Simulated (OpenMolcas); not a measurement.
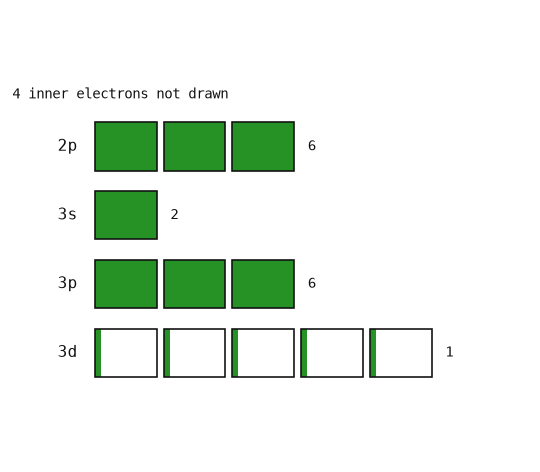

**Figure 1.** The outer shells of the leading configuration of the lowest level: a box for each of the 2l + 1 orbitals, shaded by the share of the shell that is filled, with the electron count at the right.

Run report: Ti³⁺, multiconfigurational calculation

- system: Ti³⁺, among 3 point charges of −2.5 e at 1.92 Å, trigonal planar (D3h), whose field is part of the energies.
- method: state-averaged CASSCF, active space 1 electron in the shell 3d, basis ANO-RCC-VDZP, DKH2 scalar Hamiltonian, spin-orbit coupling by RASSI with atomic mean-field integrals (OpenMolcas)

## Input file
```
&GATEWAY
Coord
1

Ti 0.0 0.0 0.0
Basis=ANO-RCC-VDZP
Group=NoSym
NoMove
AngMom=0.0 0.0 0.0
AMFI
XField
3 Angstrom 0
1.920000 0.000000 0.000000 -2.500000
-0.960000 1.662769 0.000000 -2.500000
-0.960000 -1.662769 0.000000 -2.500000
&SEWARD
&RASSCF
FileOrb=start.orb
Symmetry=1
Spin=2
nActEl=1 0 0
Inactive=9
Ras2=5
CIRoot=5 5 1
SDav=5
CIMx=300
Iter=120 100
PrWF=0.3
OrbListing=Nothing
MaxOrb=0
>>> COPY $Project.JobIph JOB001
&RASSI
NrOfJobIphs=1 5
1 2 3 4 5
IphNames
JOB001
EJob
SpinOrbit
DIPRint=1.0
SOCoupling=1000.0
Subsets=2
Property=9
'ANGMOM' 1 'ANGMOM' 2 'ANGMOM' 3 'MLTPL  1' 1 'MLTPL  1' 2 'MLTPL  1' 3
'AMFI' 1 'AMFI' 2 'AMFI' 3
SOProperty=3
'ANGMOM' 1 'ANGMOM' 2 'ANGMOM' 3
```

The file start.orb holds starting orbitals from an earlier step. A driver script formed the levels outside the program, from RASSI's spin-orbit matrix and the active-space energies, averaged over the components of each term or state.

Run as:
```bash
OMP_NUM_THREADS=1 MOLCAS_MEM=1689 MOLCAS_PROJECT=a pymolcas a.inp > a.log  # once for each step of the input, in one work folder
```

## Output (extracts)
```
--- SEWARD ---
Basis set label: TI.ANO-RCC...5S4P2D1F.

      Electronic valence basis set:
      ------------------
      Associated Effective Charge  22.000000 au
      Associated Actual Charge     22.000000 au
      Nuclear Model: Point charge

      Shell  nPrim  nBasis  Cartesian Spherical Contaminant
         s      21       5        X
         p      15       4        X
         d      10       2                 X
         f       6       1                 X
                  Relativistic Douglas-Kroll-Hess integrals:
                    - DKH order of Hamiltonian: 2
                    - DKH order of Properties : 0
                  Atomic mean-field integrals
--- RASSCF ---
Wave function specifications:
      -----------------------------

      Number of closed shell electrons          18
      Number of electrons in active shells       1
      Max number of holes in RAS1 space          0
      Max nr of electrons in RAS3 space          0
      Number of inactive orbitals                9
      Number of active orbitals                  5
      Number of secondary orbitals              20
      Spin quantum number                      0.5
      State symmetry                             1
Orbital specifications:
      -----------------------

      Symmetry species                           1
                                                 a
      Frozen orbitals                            0
      Inactive orbitals                          9
      Active orbitals                            5
      RAS1 orbitals                              0
      RAS2 orbitals                              5
      RAS3 orbitals                              0
      Secondary orbitals                        20
      Deleted orbitals                           0
      Number of basis functions                 34
      Number of CSFs                             5
      Number of root(s) required                 5
      Iter CI   SX   CI       RASSCF       Energy    max ROT     max BLB   max BLB  Level Ln srch  Step   QN
          iter iter root      energy       change     param      element    value   shift minimum  type update
 Nr of preliminary CI iterations:   1
        1   1    9    0  -857.20801798    0.00E+00  -1.80E-01*   7  20 1 -2.60E-01*  0.48   0.00    SX    NO
        2   1    8    0  -857.29516686   -8.71E-02*  7.04E-02    9  22 1  5.18E-02*  0.56   0.00    SX    NO
        3   1    8    0  -857.29897198   -3.81E-03*  2.78E-02    9  22 1  1.21E-02*  0.56   0.00    SX    NO
        4   1    7    0  -857.29941972   -4.48E-04*  1.27E-02    9  22 1  3.70E-03*  0.56   0.00    SX    NO
        5   1    7    0  -857.29949115   -7.14E-05*  9.48E-03    7  14 1  1.64E-03*  0.56   1.77    LS   YES
        6   1    7    0  -857.29950773   -1.66E-05*  1.97E-03    9  22 1 -1.04E-03*  0.56   1.02    QN   YES
        7   1    6    0  -857.29950997   -2.24E-06*  1.35E-03    9  22 1 -4.56E-04*  0.56   1.69    LS   YES
        8   1    6    0  -857.29951041   -4.45E-07*  1.67E-04    9  19 1  1.24E-04*  0.56   1.00    QN   YES
        9   1    5    0  -857.29951045   -3.58E-08* -9.18E-05    9  19 1  4.55E-05   0.56   1.41    QN   YES
       10   1    4    0  -857.29951045   -4.70E-09   1.03E-05    8  10 1  8.68E-06   0.56   1.07    QN   YES
      Convergence after 10 iterations
       11   1    4    0  -857.29951045   -1.43E-10   1.03E-05    8  10 1  3.50E-06   0.56   1.07    QN   YES
      Natural orbitals and occupation numbers for root  1
      sym 1:  -0.000000  -0.000000   1.000000   0.000000  -0.000000
      Natural orbitals and occupation numbers for root  2
      sym 1:   0.000000   1.000000   0.000000  -0.000000  -0.000000
      Natural orbitals and occupation numbers for root  3
      sym 1:  -0.000000   0.000000   0.000000   1.000000   0.000000
::    RASSCF root number  1 Total energy:   -857.34641497
::    RASSCF root number  2 Total energy:   -857.31989032
::    RASSCF root number  3 Total energy:   -857.31989032
::    RASSCF root number  4 Total energy:   -857.25567833
::    RASSCF root number  5 Total energy:   -857.25567833
--- RASSI ---
SPIN-FREE ENERGIES:
  (Shifted by EMIN (a.u.) =       -857.3464149674)

 SF State       Relative EMIN(au)   Rel lowest level(eV)    D:o, cm**(-1)      L_eff

     1             0.0000000000        0.0000000000              0.0000         1.9
     2             0.0265246434        0.7217723176           5821.4863         1.9
     3             0.0265246445        0.7217723457           5821.4866         1.9
     4             0.0907366368        2.4690696694          19914.3899         2.0
     5             0.0907366408        2.4690697795          19914.3908         2.0
     Dipole printing threshold changed to   1.00000000E+00

++ Dipole transition strengths (spin-free states):
   -----------------------------------------------
     for osc. strength at least  1.00000000E+00

  ( Max oscillator strength is only    5.1219893905064091E-005 )
--
Eigenvalues of complex Hamiltonian:
   -----------------------------------
  (Shifted by EMIN (a.u.) =       -857.3464149674)

 SO State       Relative EMIN(au)   Rel lowest level(eV)    D:o, cm**(-1)     J-value

     1            -0.0000204067        0.0000000000              0.0000         2.0
     2            -0.0000204067        0.0000000000              0.0000         2.0
     3             0.0262217883        0.7140865043           5759.4961         1.9
     4             0.0262217883        0.7140865043           5759.4961         1.9
     5             0.0268407681        0.7309298014           5895.3464         1.8
     6             0.0268407681        0.7309298014           5895.3464         1.8
     7             0.0900694436        2.4514697143          19772.4367         1.2
     8             0.0900694436        2.4514697143          19772.4367         1.2
     9             0.0914109722        2.4879745660          20066.8682         1.1
    10             0.0914109722        2.4879745660          20066.8682         1.1
Weights of the five most important spin-orbit-free states for each spin-orbit state.

 SO State  Total energy (au)           Spin-free states, spin, and weights
 -------------------------------------------------------------------------------------------------------
    1        -0.000020       1 0.5  0.9992    2 0.5  0.0004    3 0.5  0.0004    4 0.5  0.0000    5 0.5  0.0000
    2        -0.000020       1 0.5  0.9992    2 0.5  0.0004    3 0.5  0.0004    4 0.5  0.0000    5 0.5  0.0000
    3         0.026222       2 0.5  0.4996    3 0.5  0.4996    1 0.5  0.0008    4 0.5  0.0000    5 0.5  0.0000
    4         0.026222       2 0.5  0.4996    3 0.5  0.4996    1 0.5  0.0008    4 0.5  0.0000    5 0.5  0.0000
    5         0.026841       3 0.5  0.4999    2 0.5  0.4999    4 0.5  0.0001    5 0.5  0.0001    1 0.5  0.0000
    6         0.026841       3 0.5  0.4999    2 0.5  0.4999    4 0.5  0.0001    5 0.5  0.0001    1 0.5  0.0000
    7         0.090069       4 0.5  0.4999    5 0.5  0.4999    3 0.5  0.0001    2 0.5  0.0001    1 0.5  0.0000
    8         0.090069       4 0.5  0.4999    5 0.5  0.4999    3 0.5  0.0001    2 0.5  0.0001    1 0.5  0.0000
    9         0.091411       5 0.5  0.5000    4 0.5  0.5000    3 0.5  0.0000    2 0.5  0.0000    1 0.5  0.0000
   10         0.091411       5 0.5  0.5000    4 0.5  0.5000    3 0.5  0.0000    2 0.5  0.0000    1 0.5  0.0000
 -------------------------------------------------------------------------------------------------------
```

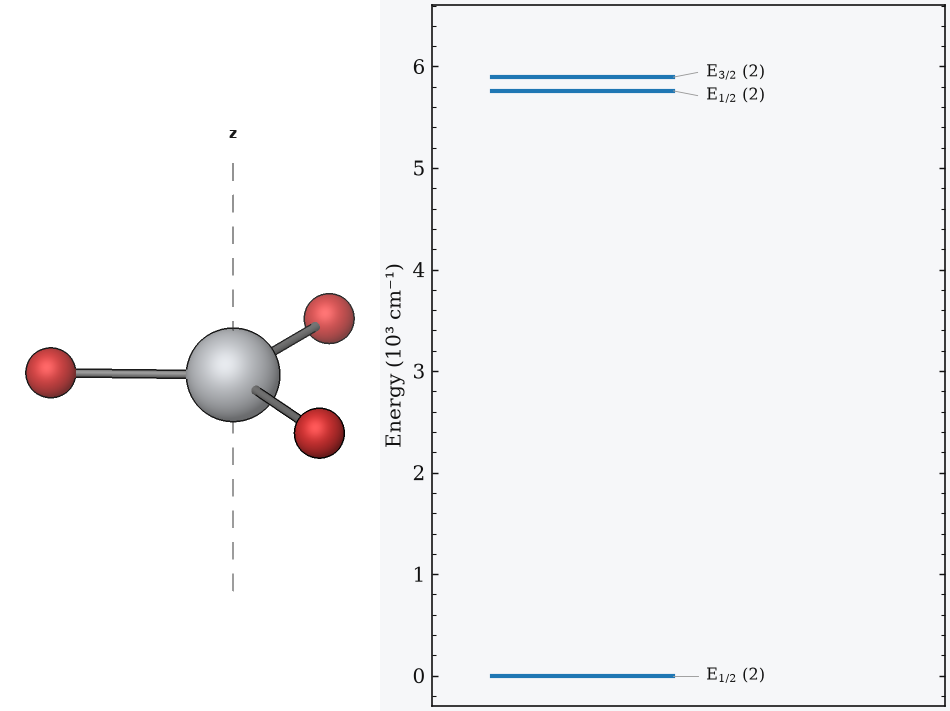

**Figure 2.** Ti³⁺ (3d) among 3 point charges of −2.5 e at 1.92 Å, arranged as: trigonal planar (D3h), with its levels. Labels give the representation in O, Td, D4 or D3 as the site allows (double group for half-integer spin) where it could be assigned and, in brackets, the degeneracy; spin-free states, where drawn, share the zero of the spin-orbit levels. The ground level is E₁/₂, a Kramers doublet, 100 % from states of spin multiplicity 2. Its principal g values are 1.87, 1.87 and 2.00. The next level lies at 5,760 cm⁻¹ (E₁/₂).

## Results in brief

- outcome: converged
- energy of the lowest spin-free term: −857.34641 hartree
- energy of the lowest spin-orbit level: −857.34644 hartree
- largest spread among components of a term: 0.0 cm⁻¹
- hardware: 1 thread of Intel Xeon (Sapphire Rapids), 192 GiB of memory available, shared host
- wall time: 1.8 s

## Notes

Caveats: point charges lack covalency, field too small at true ligand charges.
